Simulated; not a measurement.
## Where Se_F puts its levels in the gap of KPF6 (R-3)

Wanted: the transition levels of a substitutional impurity in KPF6 (R-3), from a cell of 64 host atoms with 1 F taken out and 1 Se put in.

Program: an electronic-structure code. Level of theory: place-levels on PBEsol runs: charge-transition levels and formation energies with image-charge correction and potential alignment at the atomic sites. Results are calculated unless marked as measured.

**1. The structure**

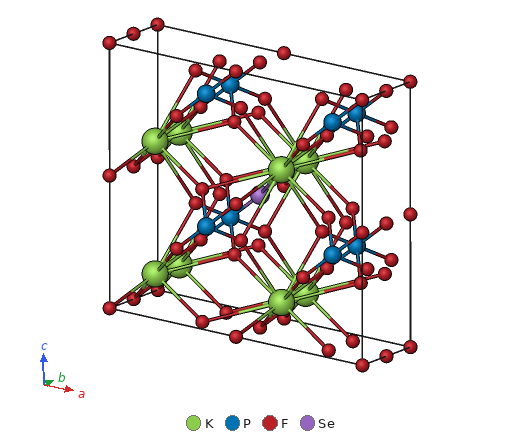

The starting structure, seen slightly off an axis (potassium green, phosphorus blue, fluorine red, selenium purple). Bonds to atoms that aren't drawn are left out. Some periodic images of atoms are drawn too.

The cell holds 64 atoms: 8 K, 8 P, 47 F and 1 Se. Its edges and angles: a = 9.665 Å, b = 9.665 Å, c = 9.665 Å, α = 98.2°, β = 98.2°, γ = 98.2°. It derives from KPF6 (space group R-3). Nearest the centre at fractional (0.624, 0.463, 0.613): Se43 at 0.00 Å, P58 at 1.63 Å, F52 at 2.29 Å, F32 at 2.29 Å, F14 at 2.31 Å, F37 at 2.31 Å, K41 at 2.91 Å, K57 at 2.91 Å.

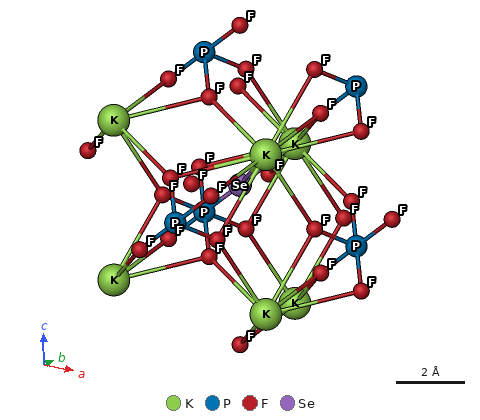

The atoms within 5 Å of the centre. Bonds to atoms that aren't drawn are left out.

Coordinates:

```xyz
64
Lattice="7.3059 4.2181 4.7174 -7.3059 4.2181 4.7174 0.0000 -8.4361 4.7174" Properties=species:S:1:pos:R:3 pbc="T T T"
K     0.0000    0.0000    3.5380
P     0.0000    0.0000    0.0000
F    -2.4695    1.5192    3.3042
F    -0.0809   -2.8983    3.3042
F    -2.5504   -1.3791    3.7719
F     0.0809    2.8983    3.7719
F     2.4695   -1.5192    3.7719
F     2.5504    1.3791    3.3042
K     0.0000   -4.2181    5.8967
P     0.0000   -4.2181    2.3587
F    -2.4695   -2.6988    5.6629
F    -0.0809   -7.1163    5.6629
F    -2.5504   -5.5971    6.1306
F     0.0809   -1.3198    6.1306
F     2.4695   -5.7373    6.1306
F     2.5504   -2.8390    5.6629
K    -3.6529    2.1090    5.8967
P    -3.6529    2.1090    2.3587
F    -6.1225    3.6283    5.6629
F    -3.7339   -0.7893    5.6629
F    -6.2034    0.7300    6.1306
F    -3.5720    5.0073    6.1306
F    -1.1834    0.5898    6.1306
F    -1.1025    3.4881    5.6629
K    -3.6529   -2.1090    8.2554
P    -3.6529   -2.1090    4.7174
F    -6.1225   -0.5898    8.0216
F    -3.7339   -5.0073    8.0216
F    -6.2034   -3.4881    8.4893
F    -3.5720    0.7893    8.4893
F    -1.1834   -3.6283    8.4893
F    -1.1025   -0.7300    8.0216
K     3.6529    2.1090    5.8967
P     3.6529    2.1090    2.3587
F     1.1834    3.6283    5.6629
F     3.5720   -0.7893    5.6629
F     1.1025    0.7300    6.1306
F     3.7339    5.0073    6.1306
F     6.1225    0.5898    6.1306
F     6.2034    3.4881    5.6629
K     3.6529   -2.1090    8.2554
P     3.6529   -2.1090    4.7174
Se    1.1834   -0.5898    8.0216
F     3.5720   -5.0073    8.0216
F     1.1025   -3.4881    8.4893
F     3.7339    0.7893    8.4893
F     6.1225   -3.6283    8.4893
F     6.2034   -0.7300    8.0216
K     0.0000    4.2181    8.2554
P     0.0000    4.2181    4.7174
F    -2.4695    5.7373    8.0216
F    -0.0809    1.3198    8.0216
F    -2.5504    2.8390    8.4893
F     0.0809    7.1163    8.4893
F     2.4695    2.6988    8.4893
F     2.5504    5.5971    8.0216
K     0.0000    0.0000   10.6141
P     0.0000    0.0000    7.0761
F    -2.4695    1.5192   10.3803
F    -0.0809   -2.8983   10.3803
F    -2.5504   -1.3791   10.8480
F     0.0809    2.8983   10.8480
F     2.4695   -1.5192   10.8480
F     2.5504    1.3791   10.3803
```

Screening for the image-charge correction: ε∞ = (1.88, 1.88, 1.92), ε0 = (7.64, 7.64, 5.17), computed on the host (DFPT, PBEsol).

The cell's shortest repeat is 9.7 Å.

**2. Charge states**

Levels follow from differences of total energies between charge states, each relaxed by itself.

The atoms start from small random displacements. Forces are taken at the zone centre alone. The cell holds 1 electron more than the neutral one, with a uniform background that keeps it neutral on the whole.

One of the inputs; charge, spin and start change from state to state.

qm1.relax/input.yaml

```yaml
crystal:
  lattice:
    - [3.65294314, 2.1090277, 2.35869568]
    - [-3.65294314, 2.1090277, 2.35869568]
    - [0.0, -4.21805541, 2.35869568]
  atoms:
    - { symbol: K, position: [0.5, 0.5, 0.5] }
    - { symbol: P, position: [0.0, 0.0, 0.0] }
    - { symbol: F, position: [0.24899457, 0.92503075, 0.22684031] }
    - { symbol: F, position: [0.22684031, 0.24899457, 0.92503075] }
    - { symbol: F, position: [0.07496925, 0.77315969, 0.75100543] }
    - { symbol: F, position: [0.77315969, 0.75100543, 0.07496925] }
    - { symbol: F, position: [0.75100543, 0.07496925, 0.77315969] }
    - { symbol: F, position: [0.92503075, 0.22684031, 0.24899457] }
  supercell: [2, 2, 2]
  defects: [{ substitution: { at: 42, symbol: Se } }]
total_charge: -1
basis:
  ecutwfc: 420
  xc_grid: 2
hamiltonian:
  xc: pbesol
kpoints:
  mp_grid: { grid: [1, 1, 1] }
scf:
  occupations: { method: fixed }
  max_iter: 60
output:
  forces: true
  charged_corrections: { epsilon: [1.88, 1.88, 1.92], static_epsilon: [7.64, 7.64, 5.17] }
relax:
  f_tol: 0.02
  max_steps: 80
  random_displacement: { seed: 9961 }
checkpoint:
  write: "../qm1.relax.run"
  compress: false
  write_wavefunctions: true
  write_every: 100000
```

The run is started by

```bash
$ dft run input.yaml --threads 4 --pin off --max-ram 6594MiB --backend cpu --events-out ev --progress --plain --runs-dir out
```

Defect states can disperse in a cell of this size, so the energy is taken again at a 2×2×2 shifted mesh, on the relaxed structure.

The run of this state that the levels use, under PBEsol:

qm1.point/input.yaml

```yaml
crystal:
  checkpoint: "../qm1.relax.run"
  host: checkpoint
total_charge: -1
basis:
  ecutwfc: 420
  xc_grid: 2
hamiltonian:
  xc: pbesol
kpoints:
  mp_grid: { grid: [2, 2, 2], shift: [0.5, 0.5, 0.5] }
scf:
  occupations: { method: fermi_dirac, width: 0.01 }
  max_iter: 60
output:
  forces: true
  eigenvalues: true
  charged_corrections:
    epsilon: [1.88, 1.88, 1.92]
    static_epsilon: [7.64, 7.64, 5.17]
    defect_position: [0.631754, 0.461405, 0.609064]
  eigenstates: { localisation: true }
  populations: true
  band_densities: [{ bands: [v1, v1] }, { bands: [c1, c1] }]
  write_density: true
  write_potential: true
  volumetric_format: npy
  elf: true
checkpoint:
  read: "../qm1.relax.run"
  write: "../qm1.point.run"
  compress: false
  write_wavefunctions: false
  write_every: 100000
```

Relaxations under PBEsol at the zone centre alone; times on 4 threads of Arm Neoverse N1, shared host:

```
charge  moment (μB)  occupations    outcome  steps  largest displacement against the far atoms (Å)     time
    −1            0        fixed  converged     17                                            0.59  2.5 min
     0            1        fixed  converged      8                                            0.44  2.8 min
```

Single points under PBEsol at a 2×2×2 shifted mesh; times on 4 threads of Arm Neoverse N1, shared host:

```
charge  moment (μB)  occupations    outcome     time
    −1            0  fermi-dirac  converged  2.5 min
     0            1  fermi-dirac  converged  4.6 min
```

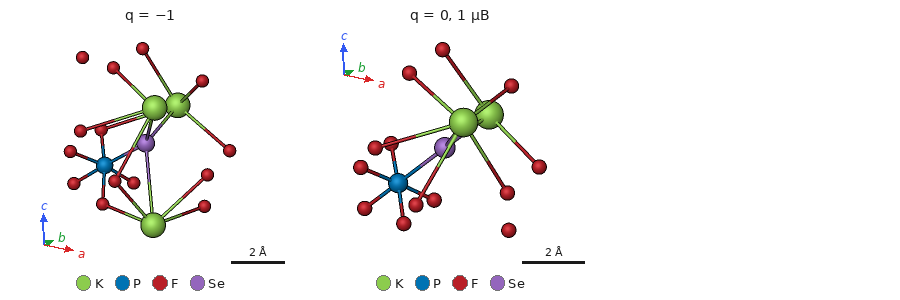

The structures near the centre after relaxation with PBEsol, by charge. Bonds to atoms that aren't drawn are left out.

Distances (Å) from Se43 to the nearest atoms after relaxation with PBEsol:

```
charge  moment (μB)      1.      2.      3.      4.      5.      6.
    −1            0  P 2.19  F 2.82  F 2.85  F 2.87  F 2.89  F 2.93
     0            1  P 2.26  F 2.80  F 2.80  F 2.84  F 2.84  F 2.86
```

**3. Placing the levels, PBEsol**

A charged cell interacts with its images and the background, and its potential has another zero than the host's. place-levels removes the first by a point-charge model, screened by the static dielectric constant since the ions have relaxed around the charge, and the second by comparing potentials at atoms far from the defect.

The host is a run of the defect-free crystal in the same cutoffs, grids and k-points, so that basis and sampling errors cancel in part in the differences. The host is run in a cell of 8 atoms on a matching mesh. Its band edges are searched through the zone by a band path, so the gap is smaller than, or equal to, that on the mesh. Chemical potentials are energies per atom of F (F2 molecule) and Se (trigonal (grey) selenium), run with the same functional and cutoff.

levels.point.yaml

```yaml
host:
  run: host.point.run
states: [qm1.point.run, q0_M1.point.run]
geometry_from:
  qm1.point.run: qm1.relax.run
  q0_M1.point.run: q0_M1.relax.run
  host.point.run: host.relax.run
chemical_potentials:
  F:
    energy: -797.642924
    dataset: <sha256 of the dataset>
  Se:
    energy: -5424.207155
    dataset: <sha256 of the dataset>
```

The run is started by

```bash
$ dft place-levels levels.point.yaml -- --threads 4 --pin off --max-ram 6594MiB
```

Numbers of over 12 decimals in the logs are rounded to 6 here.

Output:

```text
(0/-1) 4.380 eV above the valence edge, 2.872 eV under the conduction edge
formation energy of charge 0: +5.778 eV with the Fermi level at the valence edge
formation energy of charge -1: +10.159 eV with the Fermi level at the valence edge
  edges by pbesol, gap 7.253 eV; the host is sampled to repeats of 25.31 Å
  the defect's cells are sampled to repeats of 25.31 Å, like sampling
  charge 0: +0.000 eV for its dipole among its images, +0.035 omitted
  charge -1: -61133.4935 eV with its correction of +0.120 eV, at epsilon [7.64, 7.64, 5.17], aligned at sites: +0.1992 eV, mean over 34 atomic sites at or beyond 4.83 Å from the host's site at [0.6245, 0.4625, 0.6134] by the defect at [0.6318, 0.4614, [...]
  of states[1] (q0_M1.point.run): its alignment with the host at atomic sites is doubtful: the mean over the far sites moves by +0.0916 eV from their farther parts to their nearer, more than 0.05 eV. [...]
  of states[0] (qm1.point.run): how wide its charge is, is not read beside other atoms or cores, and a band state would take no correction. [...]
```

The job ended after 0.23 s (4 threads of Arm Neoverse N1, shared host).

Under PBEsol the gap is 7.25 eV, (0/−1) 4.38 eV.

Levels between the charges placed, in eV above the valence top:

```
        gap (eV)  (0/−1)
PBEsol      7.25    4.38
```

Corrections by state:

```
charge  moment (μB)  image terms and alignment (eV)  band filling (eV)                               ε used  over the lowest of its charge, as the program ranks them, band filling apart (eV)
     0          1.0                           0.000                  -                                    -                                                                              0.000
    −1          0.0                           0.120                  -  principal values (5.17, 7.64, 7.64)                                                                              0.000
```

From the program's caveats on the states, each cut to its opening words:

- charge 0 (1 μB): its alignment with the host at atomic sites is doubtful: the mean over the far sites moves by +0.0916 eV from their farther parts to their nearer, more than [...]
- charge 0 (1 μB): its displacements don't fall off away from the defect: farther atoms stand 0.077 Å off the host's places
- charge 0 (1 μB): flagged: stability check not made
- charge −1: how wide its charge is, is not read beside other atoms or cores, and a band state would take no correction

Chemical potentials of the elements' reference phases, run alike. Formation energy by charge state (elemental references; gap 7.25 eV):

```
charge  at valence top (eV)  at conduction bottom (eV)  correction included (eV)
     0                 5.78                       5.78                      0.00
    −1                10.16                       2.91                      0.12
```

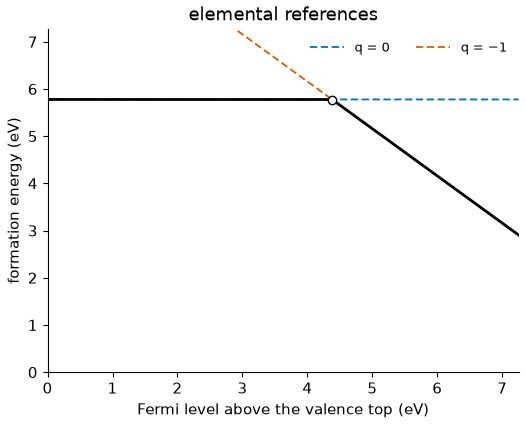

Formation energy against Fermi level; the thick line follows the lowest charge state and circles mark the transition levels.

The charge transition levels (eV, zero at the valence-band top of the host):

```
      conduction bottom  valence top
Se_F               7.25         0.00
```

```
       level  energy (eV)
Se_F  (0/−1)         4.38
```

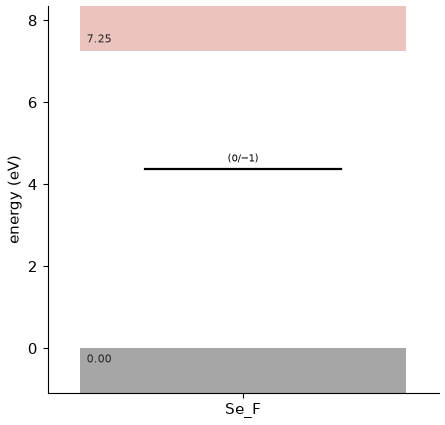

Charge transition levels. Shaded: valence and conduction bands.

**4. The same at the relaxations' own k-points**

The relaxations' own energies give the levels at their sampling, for comparison.

levels.relax_mesh.yaml is levels.point.yaml with these lines changed:

```diff
-  run: host.point.run
-states: [qm1.point.run, q0_M1.point.run]
-geometry_from:
-  qm1.point.run: qm1.relax.run
-  q0_M1.point.run: q0_M1.relax.run
-  host.point.run: host.relax.run
+  run: host.relax.run
+states: [qm1.relax.run, q0_M1.relax.run]
```

The run is started by

```bash
$ dft place-levels levels.relax_mesh.yaml -- --threads 4 --pin off --max-ram 6594MiB
```

Output:

```text
(0/-1) 4.397 eV above the valence edge, 2.855 eV under the conduction edge
formation energy of charge 0: +5.785 eV with the Fermi level at the valence edge
formation energy of charge -1: +10.183 eV with the Fermi level at the valence edge
  edges by pbesol, gap 7.252 eV; the host is sampled to repeats of 9.67 Å
[... the lines on each state left out ...]
```

The job ended after 0.13 s (4 threads of Arm Neoverse N1, shared host).

Levels between neighbouring charges, in eV above the valence top:

```
                       gap (eV)  (0/−1)
the zone centre alone      7.25    4.40
 a 2×2×2 shifted mesh      7.25    4.38
```

Going from the zone centre alone to a 2×2×2 shifted mesh moves the levels that carry no band-filling term by up to 0.02 eV and formation energies against the elements by up to 0.02 eV.

**5. Levels against the band edges, LDA**

LDA on the same structure is run to see how far the result rests on the functional, though not on the errors that semilocal functionals share; the sampling changes too, to the zone centre alone, so differences hold both changes.

qm1.lda/input.yaml

```yaml
crystal:
  checkpoint: "../qm1.relax.run"
  host: checkpoint
total_charge: -1
basis:
  ecutwfc: 420
  xc_grid: 2
hamiltonian:
  xc: lda
kpoints:
  mp_grid: { grid: [1, 1, 1] }
scf:
  occupations: { method: fermi_dirac, width: 0.01 }
  max_iter: 60
output:
  forces: true
  eigenvalues: true
  charged_corrections:
    epsilon: [1.88, 1.88, 1.92]
    static_epsilon: [7.64, 7.64, 5.17]
    defect_position: [0.631754, 0.461405, 0.609064]
checkpoint:
  write: "../qm1.lda.run"
  compress: false
  write_wavefunctions: false
  write_every: 100000
```

It took 15 s on 4 threads; peak memory 1 GiB.

levels.lda.yaml

```yaml
host:
  run: host.lda.run
states: [qm1.lda.run, q0_M1.lda.run]
geometry_from:
  qm1.lda.run: qm1.relax.run
  q0_M1.lda.run: q0_M1.relax.run
  host.lda.run: host.relax.run
chemical_potentials:
  F:
    energy: -790.693682
    dataset: <sha256 of the dataset>
  Se:
    energy: -5383.259078
    dataset: <sha256 of the dataset>
```

The run is started by

```bash
$ dft place-levels levels.lda.yaml -- --threads 4 --pin off --max-ram 6594MiB
```

Output:

```text
(0/-1) 4.307 eV above the valence edge, 2.709 eV under the conduction edge
formation energy of charge 0: +5.777 eV with the Fermi level at the valence edge
formation energy of charge -1: +10.083 eV with the Fermi level at the valence edge
  edges by lda, gap 7.015 eV; the host is sampled to repeats of 9.67 Å
[... the lines on each state left out ...]
```

The job ended after 0.21 s (4 threads).

Under LDA the gap is 7.02 eV, (0/−1) 4.31 eV.

**6. Side by side**

Levels between neighbouring charges, in eV above each run's own valence top:

```
                                             gap (eV)  (0/−1)  CPU time a state at this stage (restarts are quicker than cold starts)
                 PBEsol, 2×2×2 shifted mesh      7.25    4.38                                                                  14 min
LDA on PBEsol structures, zone centre alone      7.02    4.31                                                                 1.8 min
```

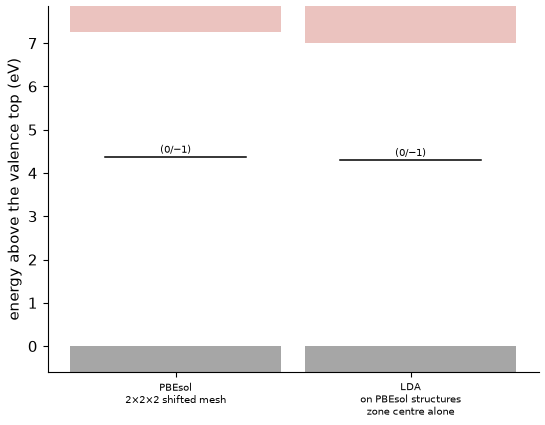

Levels between stable charges at each rung, each against its own band edges (shaded).

**7. Outcome**

| Item | Value |
| --- | --- |
| gap of the host | 7.25 eV (PBEsol) |
| level (0/minus 1) | 4.38 eV above the valence top |
| lowest of the charges placed, just above the valence top (0.02 eV) | 0 |
| lowest of the charges placed, just below the conduction bottom (0.02 eV) | −1 |
| lowest formation energy at mid-gap of the charges run, elemental references | 5.78 eV |

In words: Of the charges placed (−1 and 0), the lowest changes at 4.38 eV (0/−1) above the valence top, in a gap of 7.25 eV. Charges above 0 and below −1 were not placed, so these runs say nothing of levels that involve them. States placed: 0 at 1 μB; −1 at 0 μB. Other spin states or structures, where not listed, weren't placed. Se is taken at its element; compounds, which aren't counted here, bound the chemical potentials and would shift these formation energies. Going from the zone centre alone to a 2×2×2 shifted mesh moves the levels that carry no band-filling term by up to 0.02 eV and formation energies against the elements by up to 0.02 eV. The program doubts the alignment of potentials for at least one state, a sign that the cell is small. Limits: PBEsol makes the gap too small and tends to spread out bound carriers; where a gas molecule sets a chemical potential or the host's formation energy, its binding is uncorrected.

[Logs are printed without paths, hosts, clocks, repeated set-up lines and the standing remarks that a program may print on its own settings, such as how far it seeks lower states.]

[Hosts, paths, dates, database ids (printed as entryN), source tags and the programs' standing remarks are cut or masked in the printed files.]

[Where a table of states has a column of steps, it counts the stored structures, which are thinned; the runs took as many ionic steps or more.]

[A defect's name tells the site on which it was built; relaxed atoms can leave that site.]

[For some hosts the program warned that the k-mesh of the response run may be too coarse for force constants and the static dielectric constant; such warnings are not shown here.]
